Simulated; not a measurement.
# Angle-resolved view of monolayer T-HfS2, part 2 of 3

Aim: the bands that angle-resolved photoemission would see on monolayer T-HfS2, and the vacuum level.

DFT, PBEsol, plane-wave PAW, default files, scalar-relativistic (the session's first sound run).

So far, gap on the k-mesh (eV): step 2 (relaxation) 1.25.

## 3. Bands by layer (continued)

Peaks of A(k,E) at the labelled points: for each region the eleven nearest the zero at most, each over 6 % of that point's highest, and the highest may be left out; weight and spread sum the levels within three half widths or 0.3 eV, so near peaks share levels. Peaks of the spectral function, the first 40 of 55 rows:

```csv
point,weight on,E (eV),A (1/eV),weight near the peak,rms spread of levels (eV)
K,total,-3.8,3.827,1,0
K,total,-3.5,6.703,2,0
K,total,-1.82,8.749,3,0.032
K,total,2.68,3.236,1,0
K,total,3.62,6.37,2,0
K,top,-3.8,1.178,0.314,0
K,top,-3.5,1.871,0.555,0
K,top,-1.82,2.728,0.949,0.033
K,top,2.68,0.358,0.11,0
K,top,3.62,0.849,0.266,0
K,middle,-3.8,0.54,0.13,0
K,middle,-3.5,1.287,0.39,0
K,middle,-1.84,1.849,0.596,0.02
K,middle,2.68,1.686,0.522,0
K,middle,3.62,3.44,1.082,0
Γ,total,-4.08,3.227,1,0
Γ,total,-2.74,6.395,2,0
Γ,total,-0.84,3.306,1,0
Γ,total,0,6.433,2,0
Γ,total,1.98,6.443,2,0
Γ,total,2.82,3.294,1,0
Γ,top,-4.08,0.836,0.26,0
Γ,top,-2.74,1.323,0.413,0
Γ,top,-0.84,0.961,0.289,0
Γ,top,0,2.386,0.745,0
Γ,top,1.98,0.635,0.192,0
Γ,top,2.82,0.82,0.253,0
Γ,middle,-4.08,1.163,0.361,0
Γ,middle,-2.74,2.092,0.655,0
Γ,middle,-0.84,0.561,0.171,0
Γ,middle,0,0.369,0.11,0
Γ,middle,1.98,3.252,1.018,0
Γ,middle,2.82,0.695,0.203,0
M,total,-4.82,3.192,1,0
M,total,-3.04,3.359,1,0
M,total,-2.46,4.082,2,0.092
M,total,-2.3,4.058,2,0.092
M,total,-1.24,4.164,2,0.082
M,total,-1.1,4.136,2,0.082
M,total,1.26,3.211,1,0
```

The DOS has structure finer than the step of the table below, so its rows give means over 1 eV, whole bins alone (the curve runs from -14.7 to 5.85 eV). Peaks (eV: height): total -11.8: 49.2, -2.5: 6.20; Hf 4f -11.8: 47.2; S 3p -3.4: 3.69, -2.5: 4.12, -1.2: 3.40, -0.6: 2.62; S 3s -12.0: 2.67, -11.3: 4.81; Hf 5d -2.5: 1.87, 2.2: 1.89, 4.0: 4.38, 5.6: 1.68.

* holds the states left over by the projection beside any projected weight of its own. The DOS by E, zero at the valence-band maximum; means over each step; values in states/eV/cell:

```csv
E (eV),total,Hf 4f,S 3p,S 3s,Hf 5d,Hf 6s,Hf 6p*
-14,0,0,0,0,0,0,0
-13,0.267,0.00485,0.00523,0.163,0.00166,0.0905,9.1e-4
-12,15.2,13.3,0.0373,1.42,0.221,0.180,0.0154
-11,2.52,0.645,0.0144,1.59,0.222,0.0293,0.0212
-10,0,0,0,0,0,0,0
-9,0,0,0,0,0,0,0
-8,0,0,0,0,0,0,0
-7,0,0,0,0,0,0,0
-6,0,0,0,0,0,0,0
-5,0.325,7.0e-5,0.191,0.00598,0.0782,0.0459,0.00412
-4,1.79,9.8e-4,1.12,0.0919,0.394,0.158,0.0240
-3,3.26,0.00121,2.28,0.0471,0.820,0.0540,0.0613
-2,3.37,0.00235,2.46,0.0845,0.743,0.0242,0.0588
-1,2.71,0.00473,2.41,0.0317,0.204,0.0104,0.0512
0,0.547,0.00126,0.519,0.00166,0.0169,6.8e-4,0.00698
1,0.260,0,0.0536,0.00673,0.180,0.00927,0.0101
2,1.71,4.3e-4,0.314,0.0192,1.27,0.0321,0.0714
3,1.52,6.0e-4,0.356,0.00338,1.08,0.0102,0.0747
4,2.51,4.4e-4,0.306,0.00580,2.02,0.0979,0.0756
5,1.38,1.0e-4,0.343,0.0759,0.670,0.0175,0.270
```

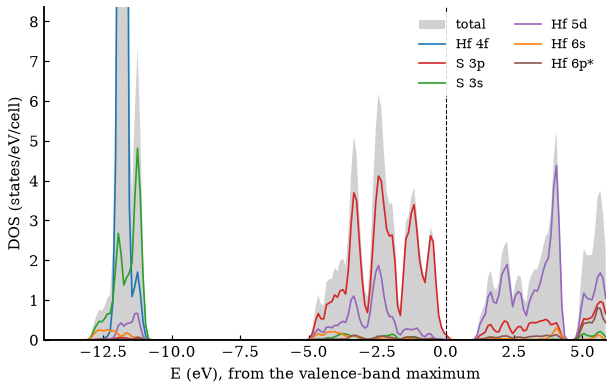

DOS, plotted against E. The peaks of deep states run off the scale.

Sums over each group's atoms; a table of it gives point samples, which can step over narrow peaks. DOS of the group against E, zero at the valence-band maximum; values in states/eV:

```csv
E (eV),layer 2: Hf 4f,layer 1: S 3p,layer 3: S 3p,layer 2: Hf 5d,layer 1: S 3s,layer 3: S 3s,layer 2: Hf 6s
-14,0,0,0,0,0,0,0
-12,10.6,0.0242,0.0242,0.255,1.12,1.12,0.172
-10,0,0,0,0,0,0,0
-8,0,0,0,0,0,0,0
-6,0,0,0,0,0,0,0
-4,0.00103,0.550,0.550,0.363,0.0468,0.0468,0.191
-2,0.00310,1.31,1.31,0.585,0.0655,0.0655,0.0297
0,4.3e-4,0.0702,0.0702,0.00325,0,0,0
2,4.3e-4,0.145,0.145,1.38,0.0104,0.0104,0.0292
4,5.7e-4,0.208,0.208,4.10,0.00632,0.00632,0.253
```

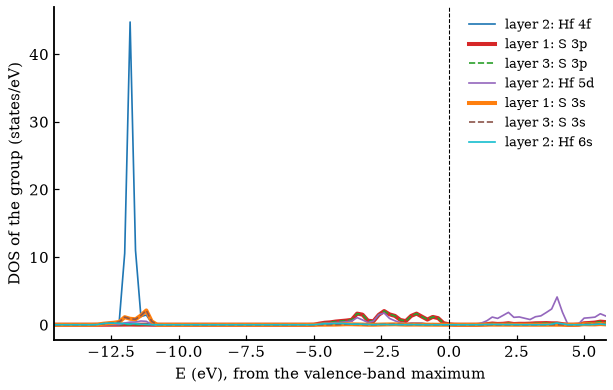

DOS of the group against E.

This run's widths, added to any smearing of the DOS itself: Gaussian 0.1 eV, Lorentzian 0.05 eV plus 0.05 an eV of depth. The intensity by binding energy, zero at the valence-band maximum; values in % of the maximum within 13 eV:

```csv
binding energy (eV),21.2 eV,100 eV,400 eV,1486.7 eV,5950 eV
-1,0.527,0.162,0.0832,0.0872,0.125
0,3.68,0.881,0.185,0.183,0.318
1,38.5,7.82,1.07,1.13,2.80
2,55.6,8.66,1.21,1.67,5.46
3,41.1,5.79,0.867,1.24,4.10
4,28.5,4.19,0.719,1.06,3.79
5,4.92,0.898,0.339,0.400,0.879
6,0.808,0.475,0.367,0.380,0.478
7,0.390,0.589,0.523,0.533,0.610
8,0.236,0.891,0.830,0.842,0.938
9,0.160,1.62,1.53,1.55,1.72
10,0.116,3.97,3.74,3.80,4.32
11,-,21.8,19.4,20.1,25.6
12,-,78.5,78.2,78.2,79.0
13,-,8.23,7.83,7.94,8.97
14,-,2.47,2.39,2.41,2.60
```

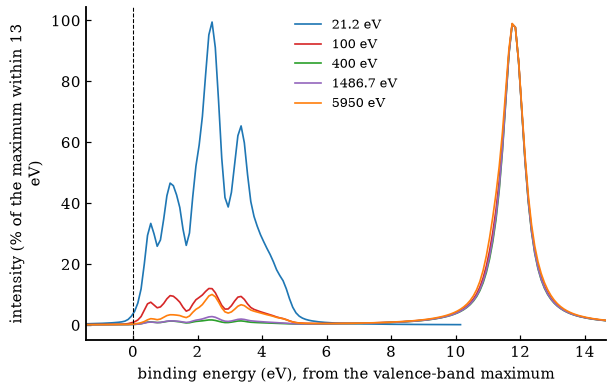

Intensity, plotted against binding energy.

Maxima picked by a test of local sharpness, so broad peaks and shoulders can be missing; peaks within 0.45 eV of a curve's cut are left out. Valence peaks, by row:

```csv
photon energy (eV),binding energy (eV),height (% of the maximum within 13 eV),main shell,its share (%)
21.2,3.325,65.67,Hf 5d,51.72
21.2,2.425,100,Hf 5d,60.37
21.2,1.175,46.95,S 3p,74.58
21.2,0.5254,33.37,S 3p,82.86
100,11.78,100,Hf 4f,95.39
100,3.325,9.488,S 3p,87.2
100,2.375,12.12,S 3p,85.9
100,1.175,9.754,S 3p,94.21
100,0.5254,7.574,S 3p,95.82
400,11.78,100,Hf 4f,99.15
1487,11.78,100,Hf 4f,98
5950,11.78,100,Hf 4f,89.02
5950,3.375,6.677,Hf 5d,66.27
5950,2.425,10.06,Hf 5d,77.44
```

From the valence-band maximum. Planar mean, electrostatic potential against z:

```csv
z (Å),"planar mean, electrostatic potential (eV)"
0,6.39
1,6.39
2,6.39
3,6.39
4,6.39
5,6.38
6,6.05
7,-0.886
8,-6.04
9,-9.62
10,-5.92
11,1.15
12,6.17
13,6.38
14,6.39
15,6.39
16,6.39
17,6.39
```

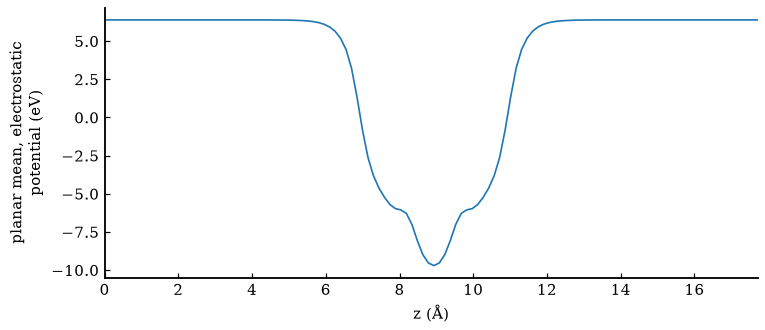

Planar mean, electrostatic potential against z.

The intensity has structure finer than the step of the table below, so its rows give means over 2 eV, whole bins alone (the curve runs from -14.7 to 1.45 eV). Peaks (eV: height): S K-beta -2.3: 99.9; S K-beta, E along x -2.5: 101; S K-beta, E along y -2.5: 101; S K-beta, E along z -2.2: 102; S L2,3 -11.5: 99.9.

Shapes are the site's partial DOS without matrix elements, which overweights lines from ligand s bands. Intensity against emission energy less the core level's binding energy, zero at the valence-band maximum; means over each step; values in % of the unpolarised maximum:

```csv
emission energy less the core level's binding energy (eV),S K-beta,"S K-beta, E along x","S K-beta, E along y","S K-beta, E along z","S L2,3",Hf L-beta5
-12,1.27,1.09,1.09,1.64,69.3,26.1
-10,1.09,1.07,1.07,1.13,21.2,27.2
-8,1.77,1.85,1.85,1.60,1.90,29.6
-6,6.79,7.62,7.62,5.13,0.883,48.7
-4,52.5,56.8,56.8,44.0,4.23,85.2
-2,93.6,93.0,93.0,94.8,4.16,92.3
0,39.0,33.4,33.4,50.0,0.718,55.1
```

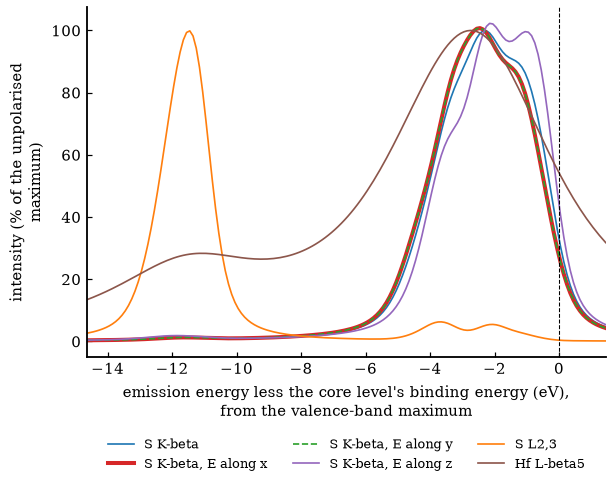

Intensity, plotted against emission energy less the core level's binding energy.

Sums over each group's atoms; left-over states aren't shared out by site. Site centres, by row:

```csv
group,element,shell,occupied states,centre of occupied part (eV),centre up to the window's top (eV)
layer 1,S,3s,1.718,-10.94,-10.19
layer 1,S,3p,4.514,-2.298,-1.293
layer 2,Hf,6s,0.5937,-7.993,-5.076
layer 2,Hf,5d,2.701,-4.194,1.134
layer 2,Hf,4f,14,-11.77,-11.77
layer 3,S,3s,1.718,-10.94,-10.19
layer 3,S,3p,4.514,-2.298,-1.293
```

Window up to 5.8 eV. Shell moments, by row:

```csv
element,shell,occupied states an atom,centre of occupied part (eV),rms width of occupied part (eV),centre up to the window's top (eV),rms width up to the window's top (eV)
S,3s,1.718,-10.94,2.395,-10.19,4.104
S,3p,4.514,-2.298,1.373,-1.293,2.678
Hf,6s,0.5937,-7.993,4.297,-5.076,6.347
Hf,6p*,0.244,-3.769,3.47,2.673,4.146
Hf,5d,2.701,-4.194,3.372,1.134,4.222
Hf,4f,14,-11.77,0.3198,-11.77,0.3596
```

Shapes are the site's partial DOS without matrix elements, which overweights lines from ligand s bands. Emission peaks, by row:

```csv
line,energy (eV),height (%)
S K-beta,-2.275,100
"S K-beta, E along x",-2.475,100.8
"S K-beta, E along y",-2.475,100.8
"S K-beta, E along z",-2.125,102.4
"S K-beta, E along z",-1.025,99.67
"S L2,3",-11.48,100
"S L2,3",-3.675,6.302
"S L2,3",-2.075,5.476
Hf L-beta5,-2.725,100
```

The spectra weight each projected shell by its atomic cross section (Dirac–Hartree–Slater) and angular factor, for unpolarised light with the analyser at 60° from the beam. Broadening, on top of any smearing of the DOS itself: a Gaussian of 0.1 eV and a Lorentzian of 0.05 eV plus 0.05 times the binding energy (full widths), Fermi edge at 77 K. Each atom is damped by exp[−depth/(λ cos θ)], θ = 60° from the normal, λ from the universal curve. Curves are cut 10 eV under the photon energy, above any shell that the free atom's threshold puts out of reach, or at the lower edge of the window: 10.2 eV at 21.2 eV, 14.7 eV at 100 eV, 14.7 eV at 400 eV, 14.7 eV at 1486.7 eV and 14.7 eV at 5950 eV. A star in tables and legends marks shells that hold the states left over by the projection (0.5 % of the filled ones), a stand-in for orbitals that the files don't project on. Dipole terms alone, which is rough above 3 keV; no background, satellites or final-state effects.

How the area divides among the shells (%):

```csv
shell,21.2 eV,100 eV,400 eV,1486.7 eV,5950 eV
S 3s,0.0,6.6,1.5,3.2,14.9
S 3p,52.1,18.7,2.8,2.1,2.7
Hf 5d,47.7,1.8,0.4,2.5,10.4
Hf 4f,0.0,72.8,95.2,92.0,70.5
```

Cross sections used, in Mb an electron:

```csv
shell,21.2 eV,100 eV,400 eV,1486.7 eV,5950 eV
S 3s,-,0.12,0.013,9.8e-4,3.4e-5
S 3p,1.1,0.13,0.0092,2.5e-4,2.5e-6
Hf 5d,4.4,0.045,0.0050,1.0e-3,3.1e-5
Hf 4f,-,0.39,0.22,0.0073,4.2e-5
```

Regions along c: top from 10.0 to 14.4 Å, middle from 8.3 to 9.5 Å.

States with weight above 0.08 nearest the zero at K of the zone, within the window kept, -4.8 to 5.3 eV (levels that the program groups as degenerate share a row):

```csv
E (eV),"weight, total","weight, top","weight, middle"
-3.80,1.00,0.31,0.13
-3.49,2.00,0.56,0.39
-1.83,2.00,0.56,0.54
-1.77,1.00,0.39,0.05
2.67,1.00,0.11,0.52
3.63,2.00,0.27,1.08
```

States with weight above 0.08 nearest the zero at Γ of the zone, within the window kept, -4.8 to 5.3 eV (levels that the program groups as degenerate share a row):

```csv
E (eV),"weight, total","weight, top","weight, middle"
-4.08,1.00,0.26,0.36
-2.73,2.00,0.41,0.66
-0.83,1.00,0.29,0.17
0.00,2.00,0.74,0.11
1.99,2.00,0.19,1.02
2.82,1.00,0.25,0.20
```

States with weight above 0.08 nearest the zero at M of the zone, within the window kept, -4.8 to 5.3 eV (levels that the program groups as degenerate share a row):

```csv
E (eV),"weight, total","weight, top","weight, middle"
-4.82,1.00,0.27,0.22
-3.04,1.00,0.34,0.14
-2.46,1.00,0.27,0.17
-2.28,1.00,0.28,0.28
-1.25,1.00,0.31,0.20
-1.09,1.00,0.34,0.11
1.26,1.00,0.21,0.30
4.05,1.00,0.02,0.79
4.06,1.00,0.05,0.67
```

The largest force component on a free atom is 0.044 eV/Å, a little over the usual target of 0.03 eV/Å.

## 4. With spin–orbit coupling

This step: DFT, PBEsol, plane-wave PAW, default files, with spin-orbit coupling.

Spin–orbit coupling splits and shifts levels of heavy atoms, so the bands are solved again with spinors.

Input file input.yaml:

```yaml
crystal:
  lattice:
    - [3.6396641799, 0.0, 0.0]
    - [-1.81983209, 3.1520416411, 0.0]
    - [0.0, 0.0, 17.8588062143]
  atoms:
    - { symbol: S, position: [0.3333333333, 0.6666666667, 0.5796403915] }
    - { symbol: Hf, position: [0.0, 0.0, 0.5] }
    - { symbol: S, position: [0.6666666667, 0.3333333333, 0.4203596085] }
kpoints:
  mp_grid: { grid: [12, 12, 1] }
  band_path:
    path:
      - [0.3333333333333, 0.3333333333333, 0.0]
      - [0.0, 0.0, 0.0]
      - [0.5, 0.0, 0.0]
      - [0.3333333333333, 0.3333333333333, 0.0]
    npoints: 20
scf:
  occupations: { method: fermi_dirac, width: 0.02 }
  n_extra_bands: 16
hamiltonian:
  xc: pbesol
  pseudopotentials: { kind: paw_fr }
output:
  forces: true
  write_potential: true
  volumetric_format: []
  fatbands: true
magnetization:
  noncollinear: true
  spin_orbit: true
```

Run with:

```
$ dft run input.yaml --threads 4 --pin off --max-ram 10240MiB --backend cpu --events-out ev --progress --plain --runs-dir out
```

Numbers of over 12 decimals in the logs are rounded to 6 here.

Log:

```text
[...]
non-collinear run that drives no moment, with spin-orbit: no starting moment large enough to seed its density (crystal.atoms[].spin), no starting occupations that ask for one, no magnetisation constraint and no magnetic field, so the semilocal B_xc is pinned to zero
Crystal: 3 atoms, lattice volume = 204.883 Å³
Basis set: ecut = 420 eV, 3923 PW (Γ), exchange–correlation on 50×50×240 points (8 copies of the dense FFT grid, shifted against one another)
Bands: 54, of which v1, the nominal top of the filled ones, is band 38 counted from 1 (37 counted from 0)
Symmetry: 12 space group operations + 12 with time reversal
[...]
k-points: 19 of 144
Projection manifold: j_resolved (fully-relativistic pseudo-atomic orbitals)
[...]
SCF iter   1: F=—  HF=-17391.593340 eV  |F-HF|=—  |Δ(HF+E_count)|=         —  Δρ=2.91e-2  dr2=2.68e0  dr2_m=0.00e0 (ungated)  ethr=3.10e-3  |M|=0.00e0 ∫|m|=0.00e0 μB  |m|>n=0.0e0 m-floor=0.0e0 τ_xc=0.0e0  β_m=0.30  ⟨swp⟩=8.1  Hψ=2861  notcnv=0  defer=66
[...]
spin=Noncollinear: Resta preconditioning applied to the charge; magnetization (m_x, m_y, m_z) channels mix plain (no charge-response kernel on spin).
SCF iter   2: F=—  HF=-17390.945310 eV  |F-HF|=—  |Δ(HF+E_count)|=   6.48e-1  Δρ=1.63e-2  dr2=6.93e-1  dr2_m=0.00e0 (ungated)  ethr=3.10e-3  |M|=0.00e0 ∫|m|=0.00e0 μB  |m|>n=0.0e0 m-floor=0.0e0 τ_xc=0.0e0  β_m=0.44  ⟨swp⟩=2.5  Hψ=788  notcnv=0  defer=192
[...]
SCF iter   9: F=-17390.753680 eV  HF=-17390.753680 eV  |F-HF|=1.14e-8  |Δ(HF+E_count)|=   1.75e-7  Δρ=2.60e-6  dr2=1.61e-8  dr2_m=0.00e0 (ungated)  ethr=2.63e-10  |M|=0.00e0 ∫|m|=0.00e0 μB  |m|>n=0.0e0 m-floor=0.0e0 τ_xc=0.0e0  ⟨swp⟩=22.7  Hψ=4836  notcnv=0
SCF 1 converged in 9 iterations: F = -17390.753680 eV  dr2 = 1.61e-8
[...]
SCF converged after 9 iterations
Magnetization: |M| = 0.0000 μB,  M = (+0.0000, +0.0000, +0.0000) μB
Absolute magnetization: 0.0000 μB (∫|m|)
  site 0: m = (+0.0000, +0.0000, +0.0000) μB, |m| = 0.0000 μB  (R = 1.05 Å)
  site 1: m = (+0.0000, +0.0000, +0.0000) μB, |m| = 0.0000 μB  (R = 1.05 Å)
  site 2: m = (+0.0000, +0.0000, +0.0000) μB, |m| = 0.0000 μB  (R = 1.05 Å)
Free energy (F): -17390.753680 eV
[...]
Internal energy: -17390.753680 eV  (E = F + TS)
E sigma→0 (E₀):  -17390.753680 eV
Fermi energy:    -0.757514 eV
[...]
--- Forces (eV/Å), atoms counted from 1 ---
  atom   1  S     -0.00000000     0.00000000     0.03001170
  atom   2  Hf    -0.00000000     0.00000000     0.00000000
  atom   3  S      0.00000000    -0.00000000    -0.03001170
  max |Σ_I F_I| component: 4.63e-18 eV/Å
--- Band table (eV; the first three rows and the last of 19) ---
  k-point 0: bands = [... 34 lower, -1.4827, -1.4827, -1.3422, -1.3422, 0.5515, 0.5515, 0.5880, 0.5880, ... 12 higher]
  k-point 1: bands = [... 34 lower, -1.9220, -1.9220, -1.6085, -1.6085, 0.6087, 0.6087, 0.8321, 0.8321, ... 12 higher]
  k-point 2: bands = [... 34 lower, -2.0354, -2.0354, -1.8198, -1.8198, 0.4746, 0.4746, 1.3586, 1.3586, ... 12 higher]
  k-point 18: bands = [... 34 lower, -3.2427, -3.2427, -3.1484, -3.1484, 1.2581, 1.2581, 2.1142, 2.1142, ... 12 higher]
```

The job ended after 44 s (4 threads of Intel Xeon 6975P-C (Granite Rapids), shared host; peak memory 1.3 GiB; 2.9 min of CPU time).

Numbers from this step:

- free energy: -17390.7537 eV
- Fermi energy: -0.7575 eV
- gap on the k-mesh: 1.196 eV
- gap on the path: 1.196 eV
- least direct gap on the path: 1.894 eV
- valence top on path: 0 eV
- ionisation potential, upper face: 6.319 eV
- upper vacuum level less the lowest empty level (Kohn–Sham affinity): 5.123 eV
- ionisation potential, lower face: 6.319 eV

Electronic bands along the path, in eV, zero at the valence-band maximum; v1 is the highest filled band, c1 the lowest empty one:

```csv
point,v4,v3,v2,v1,c1,c2,c3,c4
K,-1.90,-1.90,-1.81,-1.81,2.60,2.60,3.46,3.46
Γ,-0.14,-0.14,0.00,0.00,1.89,1.89,1.93,1.93
M,-1.38,-1.38,-1.10,-1.10,1.20,1.20,3.86,3.86
K,-1.90,-1.90,-1.81,-1.81,2.60,2.60,3.46,3.46
```

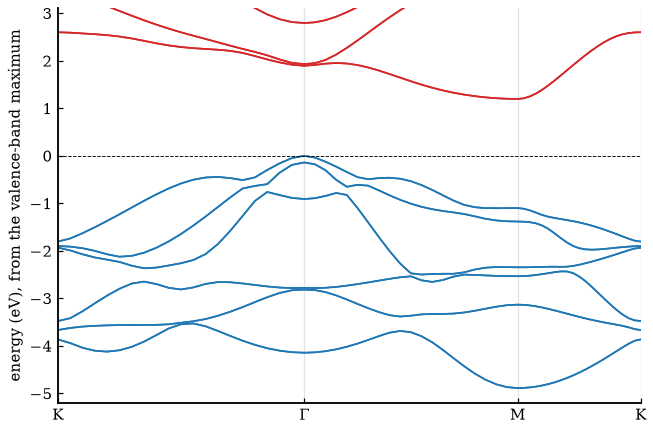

Electronic bands along the path; lines of filled and empty bands in two colours.

Side by side:

```csv
quantity,this run,base run,difference
"ionisation potential, upper face (eV)",6.3192,6.39,-0.0708
upper vacuum level less the lowest empty level (Kohn–Sham affinity) (eV),5.1232,5.128,-0.00480
gap on the k-mesh (eV),1.1960,1.2620,-0.0660
```

One result that differs is the gap on the k-mesh, 1.20 eV against 1.26 eV.

[end of part 2 of 3]

[Logs are printed without paths, hosts, clocks, repeated set-up lines and the standing remarks that a program may print on its own settings, such as how far it seeks lower states.]

[Hosts, paths, dates, database ids (printed as entryN), source tags and the programs' standing remarks are cut or masked in the printed files.]

[Maps of the electrostatic potential energy from the program leave out the sawtooth potential of an applied field or a dipole correction, so their vacuum need not be flat; work functions include it.]
